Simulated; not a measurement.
## Collinear magnetic orders of MnO (Manganosite)

Aim: find out whether MnO (Manganosite) carries moments, and which collinear order costs least.

Program: an electronic-structure code. Level of theory: PBE with U = 4 eV on Mn d; plane-wave spin-polarised DFT, collinear, PAW, self-consistent single point; PAW set soft_1. Results are calculated unless marked as measured.

## 1. The starting structure

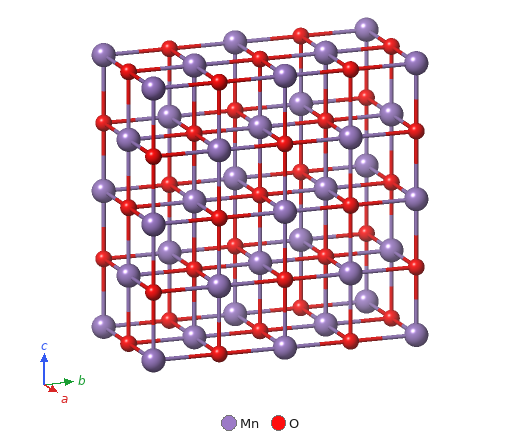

The starting structure, seen slightly off an axis (manganese light purple, oxygen red). 1×2×2 cells are drawn. This picture shows the conventional cell, with its axes. Some periodic images of atoms are drawn too.

## 2. Order 1, typed as ferro +

The first start has every moment pointing the same way.

input.yaml reads:

```yaml
crystal:
  lattice:
    - [0.0, 2.223, 2.223]
    - [2.223, 0.0, 2.223]
    - [2.223, 2.223, 0.0]
  atoms:
    - { symbol: Mn, position: [0.0, 0.0, 0.0], spin: 4.5 }
    - { symbol: O, position: [0.5, 0.5, 0.5] }
magnetization:
  spin_polarized: true
kpoints:
  mp_grid: { grid: [10, 10, 10] }
hamiltonian:
  xc: pbe
  hubbard:
    sites: [{ species: Mn, l: d, u_eff: 4.0 }]
    projectors: ortho-atomic
  pseudopotentials: { kind: paw, paw: { folder: soft_1 } }
scf:
  occupations: { method: fermi_dirac, width: 0.05 }
checkpoint:
  write: ground.run
  compress: false
  write_wavefunctions: false
  write_every: 100000
```

On the command line:

```bash
$ dft run input.yaml --threads 4 --pin off --max-ram 8192MiB --backend cpu --events-out ev --progress --plain --runs-dir out
```

Numbers of over 12 decimals in the logs are rounded to 6 here.

The program printed:

```text
Engine: dft, x86_64-unknown-linux-gnu
Pseudopotentials: kind: paw
Pseudopotential: Mn, paw, valence charge 15, recommended cutoff 420 eV (normal), soft_1/Mn.paw
Pseudopotential: O, paw, valence charge 6, recommended cutoff 420 eV (normal), soft_1/O.paw
Functional definition: PBE
  parameter kappa = 0.804
  parameter beta = 0.066725
  exchange = pbe_x(kappa = kappa, mu = beta*pi^2/3)
  correlation = pbe_c(beta = beta)
Crystal: 2 atoms, lattice volume = 21.971 Å³
Basis set: ecut = 420 eV, 411 PW (Γ)
Bands: 17, of which v1, the nominal top of the filled ones, is band 11 counted from 1 (10 counted from 0)
Symmetry: 48 space group operations
Space group: Fm-3m (ITA 225), of the structure as read, at distance tolerance 2.8e-5 Å
Magnetic group: BNS 225.116 (UNI 1618), of the structure as read, at distance tolerance 2.8e-5 Å
k-points: 47 of 1000
Non-local potential: Mn, projectors of the file, l = 0: 3, l = 1: 2, l = 2: 3, l = 3: 1
Non-local potential: O, projectors of the file, l = 0: 2, l = 1: 2, l = 2: 1
PAW form: soft (Blöchl's): semilocal exchange-correlation on the pseudo side does not see the compensation charge
PAW one-centre angular grid: Mn, 590 points (default); XC on 64 Gauss nodes
PAW one-centre angular grid: O, 110 points (default); XC on 64 Gauss nodes
Initial density: superposition of atomic densities (chi_scale 0.1, normalization cell, long waves kept (reshape's long-wave potential 0.00 eV rms))
Starting moments: Σ|m| = 4.5 μB on 1 of 2 sites
Initial wavefunctions: pseudopotential atomic-orbital guess
Functional: x = pbe(κ = 0.804, μ = 0.219515), c = pbe(β = 0.066725)
SCF iter   1: F=—  HF=-4466.302373 eV  |F-HF|=—  |Δ(HF+E_count)|=         —  Δρ=1.08e-1 (↑1.08e-1 ↓8.40e-2)  dr2=5.68e0  dr2_m=2.77e-1  M=4.941 μB ∫|m|=4.941 μB  β_m=1.00  ethr=3.10e-3  ⟨swp⟩=5.0  Hψ=6857  notcnv=0
preconditioner: auto → none  [metal: Δε(μ)=0.028 eV  Ē_g=13.849 eV  σ=0.050 eV  W_gap=0.14  n_scr=8 (ndim 8)  ℏωp=28.6 eV  f_vac=0.000  D(μ)=0.55/eV (n_scr^D=0)  sad-step TF]
SCF iter   2: F=—  HF=-4465.585295 eV  |F-HF|=—  |Δ(HF+E_count)|=   7.17e-1  Δρ=5.68e-2 (↑5.68e-2 ↓2.14e-2)  dr2=1.08e0  dr2_m=8.98e-2  M=5.000 μB ∫|m|=5.000 μB  β_m=1.00  ethr=3.10e-3  ⟨swp⟩=2.5  Hψ=3750  notcnv=0  defer=143
SCF iter   3: F=—  HF=-4465.402165 eV  |F-HF|=—  |Δ(HF+E_count)|=   1.83e-1  Δρ=1.67e-2 (↑1.67e-2 ↓1.09e-2)  dr2=1.44e-1  dr2_m=5.35e-3  M=5.000 μB ∫|m|=5.000 μB  β_m=1.00  ethr=3.10e-3  ⟨swp⟩=2.9  Hψ=3044  notcnv=0  defer=143
SCF iter   4: F=—  HF=-4465.434522 eV  |F-HF|=—  |Δ(HF+E_count)|=   3.24e-2  Δρ=7.79e-3 (↑7.79e-3 ↓4.37e-3)  dr2=1.04e-2  dr2_m=1.88e-3  M=5.000 μB ∫|m|=5.000 μB  β_m=1.00  ethr=6.88e-4  ⟨swp⟩=2.4  Hψ=2315  notcnv=0  defer=143
SCF iter   5: F=—  HF=-4465.476073 eV  |F-HF|=—  |Δ(HF+E_count)|=   4.16e-2  Δρ=2.04e-3 (↑9.92e-4 ↓2.04e-3)  dr2=8.15e-4  dr2_m=2.62e-4  M=5.000 μB ∫|m|=5.000 μB  β_m=0.30  ethr=4.95e-5  ⟨swp⟩=2.0  Hψ=3198  notcnv=0  defer=143
Mixer restart at iter 5: flushing history
spin-set hold released at iteration 5 (site moments contracting): the magnetisation degrees of freedom join the quasi-Newton model from the next iteration; the mixer history was flushed
SCF iter   6: F=—  HF=-4465.491799 eV  |F-HF|=—  |Δ(HF+E_count)|=   1.57e-2  Δρ=1.14e-3 (↑1.14e-3 ↓1.11e-3)  dr2=2.67e-4  dr2_m=1.44e-4  M=5.000 μB ∫|m|=5.000 μB  β_m=0.64  ethr=3.88e-6  ⟨swp⟩=2.2  Hψ=2224  notcnv=0  defer=143
SCF iter   7: F=—  HF=-4465.507814 eV  |F-HF|=—  |Δ(HF+E_count)|=   1.60e-2  Δρ=1.86e-3 (↑1.46e-3 ↓1.86e-3)  dr2=1.95e-3  dr2_m=1.40e-5  M=5.000 μB ∫|m|=5.000 μB  β_m=0.48  ethr=1.27e-6  ⟨swp⟩=2.0  Hψ=2774  notcnv=0  defer=143
SCF iter   8: F=—  HF=-4465.507343 eV  |F-HF|=—  |Δ(HF+E_count)|=   4.72e-4  Δρ=1.90e-4 (↑1.90e-4 ↓1.44e-4)  dr2=2.56e-6  dr2_m=4.92e-6  M=5.000 μB ∫|m|=5.000 μB  β_m=0.50  ethr=1.27e-6  ⟨swp⟩=2.0  Hψ=2074  notcnv=0  defer=143
SCF iter   9: F=—  HF=-4465.507344 eV  |F-HF|=—  |Δ(HF+E_count)|=   1.20e-6  Δρ=1.02e-4 (↑9.91e-5 ↓1.02e-4)  dr2=4.57e-7  dr2_m=1.90e-6  M=5.000 μB ∫|m|=5.000 μB  β_m=0.70  ethr=1.22e-8  ⟨swp⟩=2.4  Hψ=2551  notcnv=0  defer=143
SCF iter  10: F=—  HF=-4465.507345 eV  |F-HF|=—  |Δ(HF+E_count)|=   1.12e-6  Δρ=3.33e-5 (↑3.13e-5 ↓3.33e-5)  dr2=1.64e-7  dr2_m=1.45e-7  M=5.000 μB ∫|m|=5.000 μB  β_m=0.64  ethr=4.76e-10  ⟨swp⟩=3.0  Hψ=3468  notcnv=0
SCF iter  11: F=-4465.507345 eV  HF=-4465.507345 eV  |F-HF|=5.99e-9  |Δ(HF+E_count)|=   1.95e-8  Δρ=8.75e-6 (↑8.00e-6 ↓8.75e-6)  dr2=5.45e-10  dr2_m=1.39e-8  M=5.000 μB ∫|m|=5.000 μB  ethr=4.76e-10  ⟨swp⟩=2.5  Hψ=3062  notcnv=0
SCF 1 converged in 11 iterations: F = -4465.507345 eV  dr2 = 5.45e-10
  greatest PAW one-centre occupation: 1.001 electrons in one spin orbital (limit 2), on the Mn atom at site 0 (counted from 0), in its partial waves of l = 1
SCF converged after 11 iterations
Magnetization: 5.0000 μB (13.0000 up, 8.0000 down)
Absolute magnetization: 5.0000 μB (∫|ρ↑−ρ↓|, with the PAW one-centre terms)
Spin contamination: 0.0050 ħ² per cell (⟨S²⟩ above its minimum at these occupations)
Per-site moments (μB) at R_I (Å): [(4.279848, 0.9169875), (0.178578, 0.9169875)]
Free energy (F): -4465.507345 eV
Harris-Foulkes:  -4465.507345 eV  (|F-HF|=5.99e-9)
Internal energy: -4465.507125 eV  (E = F + TS)
E sigma→0 (E₀):  -4465.507235 eV
Entropy (-TS):   -0.000220 eV (-0.110 meV/atom)
Fermi energy:    12.863922 eV
--- Per-component energies (eV) ---
  E_band       = -258.630318
  E_kinetic    = 481.250582
  E_local      = -2456.769487  (includes V_loc(G=0)·N_el)
  E_nonlocal   = 523.329514
  E_hartree    = 916.500190
  E_xc         = -178.249266
  E_vxc        = -227.532215  (∫ρ·V_xc dr)
  E_hubbard    = 0.535954  (on-site DFT+U / exact-exchange correction)
  E_vhub       = -9.445880  (the Hubbard potential's part of the band-sum identity)
  E_paw        = -1496.612959  (= ΣΔE_a)
  E_vpaw       = -402.462880  (= ΣTr[D̂ρ^β])
  E_aug_tail   = 0.000867  (compensation charges beyond the density's cutoff)
  E_ewald      = -2255.492519
  E_smearing   = -0.000220  (= −TS)
  E_closure    = -0.000000  (closes the sum)
  Σ components = -4465.507345   (vs F -4465.507345, Δ=0.00e0)
Occupation matrices written to <dir>
```

Wall time 0.41 s (4 threads of AMD EPYC 9R45, shared host); peak memory 0.35 GiB; 1.1 s of CPU time.

The column dr2 measures how far the density is from self-consistency, as an energy; F and HF (Harris–Foulkes) agree once it is small.

Site moment by atom:

```
atom  site moment (μB)
 Mn1              4.28
  O2              0.18
```

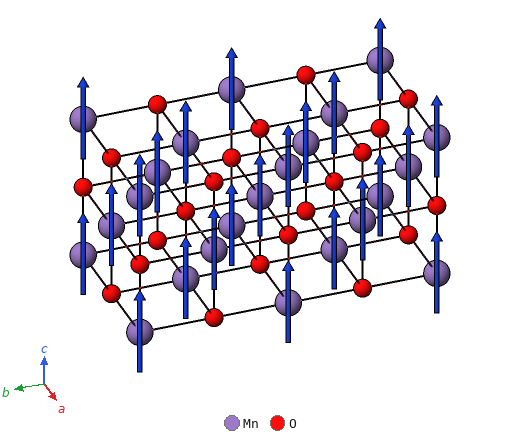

Site moment as arrows, the longest 4.28 μB. Up and down stand for the sign. Arrows give size and sign along the axis of quantisation, drawn up and down the page. 1×2×1 conventional cells are drawn. Some periodic images of atoms are drawn too.

The run ends ferromagnetic, with moments up to 4.28 μB.

## 3. Start 2: antiferro q=(0,1/2,1/2) +−

Wavevectors q are in fractions of the reciprocal vectors of the first cell as typed.

Now an order with opposed moments, at the same cutoff and smearing.

The shells start from the occupation matrices of the lowest run so far, in the hope that the orders share one orbital state.

This order needs a doubled cell of 4 atoms.

input.yaml reads:

```yaml
crystal:
  lattice:
    - [0.0, 2.223, 2.223]
    - [4.446, 0.0, 4.446]
    - [4.446, 2.223, 2.223]
  atoms:
    - { symbol: Mn, position: [0.0, 0.0, 0.0], spin: 4.5 }
    - { symbol: Mn, position: [0.0, 0.5, 0.0], spin: -4.5 }
    - { symbol: O, position: [0.5, 0.0, 0.5] }
    - { symbol: O, position: [0.5, 0.5, 0.5] }
magnetization:
  spin_polarized: true
kpoints:
  mp_grid: { grid: [10, 5, 10] }
hamiltonian:
  xc: pbe
  hubbard:
    occupation_matrices:
      a0_more:
        matrix:
          - [0.9945, 0.0, 0.0, 0.0, 0.0]
          - [0.0, 0.998, 0.0, 0.0, 0.0]
          - [0.0, 0.0, 0.998, 0.0, 0.0]
          - [0.0, 0.0, 0.0, 0.9945, 0.0]
          - [0.0, 0.0, 0.0, 0.0, 0.998]
      a0_less:
        matrix:
          - [0.0911, 0.0, 0.0, 0.0, 0.0]
          - [0.0, 0.0303, 0.0, 0.0, 0.0]
          - [0.0, 0.0, 0.0303, 0.0, 0.0]
          - [0.0, 0.0, 0.0, 0.0911, 0.0]
          - [0.0, 0.0, 0.0, 0.0, 0.0303]
    sites:
      - { site: 0, l: d, u_eff: 4.0, starting_ns: [{ spin: up, occupation_matrix: a0_more }, { spin: down, occupation_matrix: a0_less }] }
      - { site: 1, l: d, u_eff: 4.0, starting_ns: [{ spin: up, occupation_matrix: a0_less }, { spin: down, occupation_matrix: a0_more }] }
    projectors: ortho-atomic
  pseudopotentials: { kind: paw, paw: { folder: soft_1 } }
scf:
  occupations: { method: fermi_dirac, width: 0.05 }
  lower_state_search: "off"
checkpoint:
  write: ground.run
  compress: false
  write_wavefunctions: false
  write_every: 100000
output:
  write_density: true
  write_potential: true
  elf: true
  volumetric_format: npy
```

The program printed:

```text
basis.fft_grid_basis auto: the FFT boxes are laid along the combinations [[1, 0, 0], [-1, 1, 0], [0, -1, 1]] of the cell's own vectors, 3.144, 5.445 and 3.144 Å long. The dense box has 24×40×24 points. Along the cell's own vectors, as sized, it would have 24×45×40, 1.88 times as many. basis.fft_grid_basis: typed keeps the cell's own vectors: state it where this run's energies or levels are differenced outside the eng [...]
[...]
Crystal: 4 atoms, lattice volume = 43.942 Å³
Basis set: ecut = 420 eV, 855 PW (Γ), FFT grids on a1, −a1+a2, −a2+a3
Bands: 31, of which v1, the nominal top of the filled ones, is band 21 counted from 1 (20 counted from 0)
Symmetry: 16 space group operations
[...]
k-points: 63 of 500
[...]
Starting moments: Σ|m| = 9 μB on 2 of 4 sites
Starting magnetic order: antiferromagnet; a translation exchanges its spin sublattices: spin-degenerate at every k-point
[...]
SCF iter   1: F=—  HF=-8932.836409 eV  |F-HF|=—  |Δ(HF+E_count)|=         —  Δρ=9.58e-2 (↑9.58e-2 ↓9.58e-2)  dr2=1.17e1  dr2_m=4.01e-1  M=0.000 μB ∫|m|=9.310 μB  β_m=1.00  ethr=3.10e-3  ⟨swp⟩=5.4  Hψ=6938  notcnv=0  defer=15
[...]
SCF iter  11: F=-8931.126593 eV  HF=-8931.126593 eV  |F-HF|=1.21e-9  |Δ(HF+E_count)|=   1.00e-7  Δρ=2.94e-6 (↑2.94e-6 ↓2.94e-6)  dr2=1.09e-9  dr2_m=2.99e-9  M=0.000 μB ∫|m|=9.665 μB  ethr=2.38e-10  ⟨swp⟩=2.0  Hψ=6147  notcnv=0
SCF 1 converged in 11 iterations: F = -8931.126593 eV  dr2 = 1.09e-9
[...]
SCF converged after 11 iterations
Magnetization: 0.0000 μB (21.0000 up, 21.0000 down)
Absolute magnetization: 9.6646 μB (∫|ρ↑−ρ↓|, with the PAW one-centre terms)
[...]
Per-site moments (μB) at R_I (Å): [(4.267601, 0.9169875), (-4.267601, 0.9169875), (-0.058381, 0.9169875), (0.058381, 0.9169875)]
Free energy (F): -8931.126593 eV
[...]
Internal energy: -8931.126583 eV  (E = F + TS)
E sigma→0 (E₀):  -8931.126588 eV
Entropy (-TS):   -0.000010 eV (-0.003 meV/atom)
Fermi energy:    13.117724 eV
[...]
--- Specified on-site occupations, and those of the state reported ---
  electrons in the specified blocks: 10.5122 specified, 10.5144 found
  site 0 (l=d) ↓: largest change of an orbital's occupation 0.0034; electrons 0.2731 specified, 0.2795 found; spectral distance 0.0050
  site 1 (l=d) ↑: largest change of an orbital's occupation 0.0034; electrons 0.2731 specified, 0.2795 found; spectral distance 0.0050
[...]
--- Band table (eV; the first three rows and the last of 126) ---
  k-point 0 ↑: bands = [... 17 lower, 9.0342, 10.0932, 10.0966, 10.0966, 13.4076, 15.0961, 16.5897, 16.6359, ... 6 higher]
  k-point 1 ↑: bands = [... 17 lower, 9.4251, 9.6333, 10.3465, 10.3914, 14.0881, 15.2703, 16.7315, 16.7431, ... 6 higher]
  k-point 2 ↑: bands = [... 17 lower, 9.3858, 9.6542, 11.0331, 11.0497, 15.3110, 15.7334, 16.7537, 16.8380, ... 6 higher]
  k-point 62 ↓: bands = [... 17 lower, 9.2440, 9.5264, 9.5264, 11.0458, 16.2301, 16.2301, 16.9700, 17.5690, ... 6 higher]
Occupation matrices written to <dir>
```

Elapsed: 0.76 s, on 4 threads; peak memory 0.48 GiB.

Site moment by atom:

```
atom  site moment (μB)
 Mn1              4.27
 Mn2             -4.27
  O3             -0.06
  O4              0.06
```

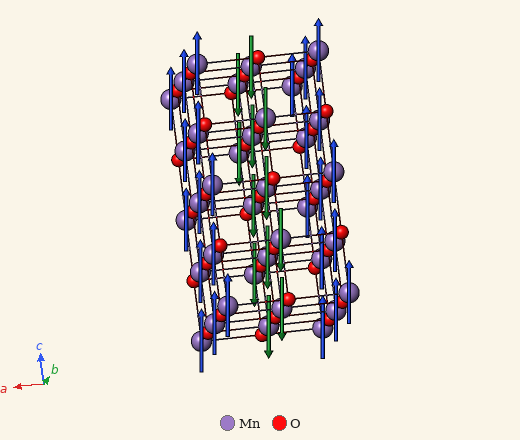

Site moment as arrows, the longest 4.27 μB. Up and down stand for the sign. Arrows give size and sign along the axis of quantisation, drawn up and down the page. The two directions have two colours. 1×2×2 conventional cells are drawn. Some periodic images of atoms are drawn too.

The run ends antiferromagnetic, with moments up to 4.27 μB, 28.0 meV an atom below the first run in free energy.

## 4. Order 3, typed as antiferro q=(0,0,1/2) +−

A self-consistent run from these starting moments shows which magnetic state they lead to.

To compare like with like, the orbital state of the lowest run so far is carried over.

This order needs a doubled cell of 4 atoms.

This run holds the same structure in another cell (b 6.288 → 3.144 Å, c 5.445 → 6.288 Å, α 30.0 → 60.0°, β 54.7 → 60.0°).

input.yaml reads:

```yaml
crystal:
  lattice:
    - [0.0, 2.223, 2.223]
    - [2.223, 0.0, 2.223]
    - [4.446, 4.446, 0.0]
  atoms:
    - { symbol: Mn, position: [0.0, 0.0, 0.0], spin: 4.5 }
    - { symbol: Mn, position: [0.0, 0.0, 0.5], spin: -4.5 }
    - { symbol: O, position: [0.5, 0.5, 0.25] }
    - { symbol: O, position: [0.5, 0.5, 0.75] }
magnetization:
  spin_polarized: true
kpoints:
  mp_grid: { grid: [10, 10, 5] }
hamiltonian:
  xc: pbe
  hubbard:
    occupation_matrices:
      a0_more:
        matrix:
          - [0.9943, 0.0, 0.0, -0.0001, 0.0]
          - [0.0, 0.9953, 0.0, 0.0, 0.0]
          - [0.0, 0.0, 0.998, 0.0, 0.0]
          - [-0.0001, 0.0, 0.0, 0.9945, 0.0]
          - [0.0, 0.0, 0.0, 0.0, 0.9953]
      a0_less:
        matrix:
          - [0.0915, 0.0, 0.0, 0.0009, 0.0]
          - [0.0, 0.0337, 0.0, 0.0, 0.0]
          - [0.0, 0.0, 0.0301, 0.0, 0.0]
          - [0.0009, 0.0, 0.0, 0.0905, 0.0]
          - [0.0, 0.0, 0.0, 0.0, 0.0337]
    sites:
      - { site: 0, l: d, u_eff: 4.0, starting_ns: [{ spin: up, occupation_matrix: a0_more }, { spin: down, occupation_matrix: a0_less }] }
      - { site: 1, l: d, u_eff: 4.0, starting_ns: [{ spin: up, occupation_matrix: a0_less }, { spin: down, occupation_matrix: a0_more }] }
    projectors: ortho-atomic
  pseudopotentials: { kind: paw, paw: { folder: soft_1 } }
scf:
  occupations: { method: fermi_dirac, width: 0.05 }
  lower_state_search: "off"
checkpoint:
  write: ground.run
  compress: false
  write_wavefunctions: false
  write_every: 100000
```

The program printed:

```text
[...]
Free energy (F): -8931.167627 eV
[...]
Internal energy: -8931.167627 eV  (E = F + TS)
E sigma→0 (E₀):  -8931.167627 eV
Fermi energy:    12.636727 eV
[...]
--- Specified on-site occupations, and those of the state reported ---
  electrons in the specified blocks: 10.5138 specified, 10.5521 found
[...]
Occupation matrices written to <dir>
[key lines of the parts left out:]
SCF converged after 11 iterations
Magnetization: -0.0000 μB (21.0000 up, 21.0000 down)
```

Wall time 4 s (4 threads); peak memory 0.86 GiB; 15 s of CPU time.

Site moment by atom:

```
atom  site moment (μB)
 Mn1              4.24
 Mn2             -4.24
  O3              0.00
  O4              0.00
```

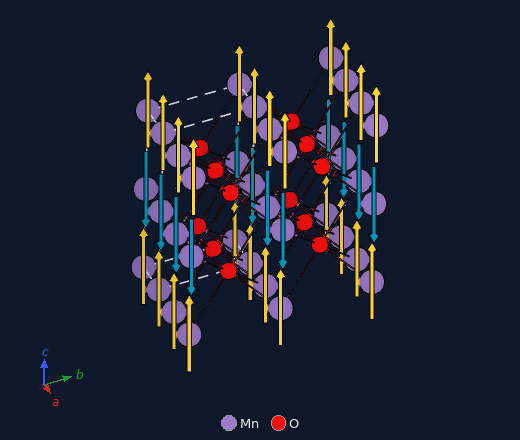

Site moment as arrows, the longest 4.24 μB. Up and down stand for the sign. Arrows give size and sign along the axis of quantisation, drawn up and down the page. The two directions have two colours. Bonds to atoms that aren't drawn are left out. 3×2×1 cells are drawn. Some periodic images of atoms are drawn too.

The run ends antiferromagnetic, with moments up to 4.24 μB, 38.2 meV an atom below the first run in free energy.

(Part 1 of 2 ends here.)

[Logs and program files are shortened in this print: banners, set-up blocks, solver, clock and traceback lines can be left out without a mark of their own.]

[Logs are printed without paths, hosts, clocks, repeated set-up lines and the standing remarks that a program may print on its own settings, such as how far it seeks lower states.]

[Hosts, paths, dates, database ids (printed as entryN), source tags and the programs' standing remarks are cut or masked in the printed files.]

[Where a cell is said to come from a database of computed structures, the database is the Materials Project.]
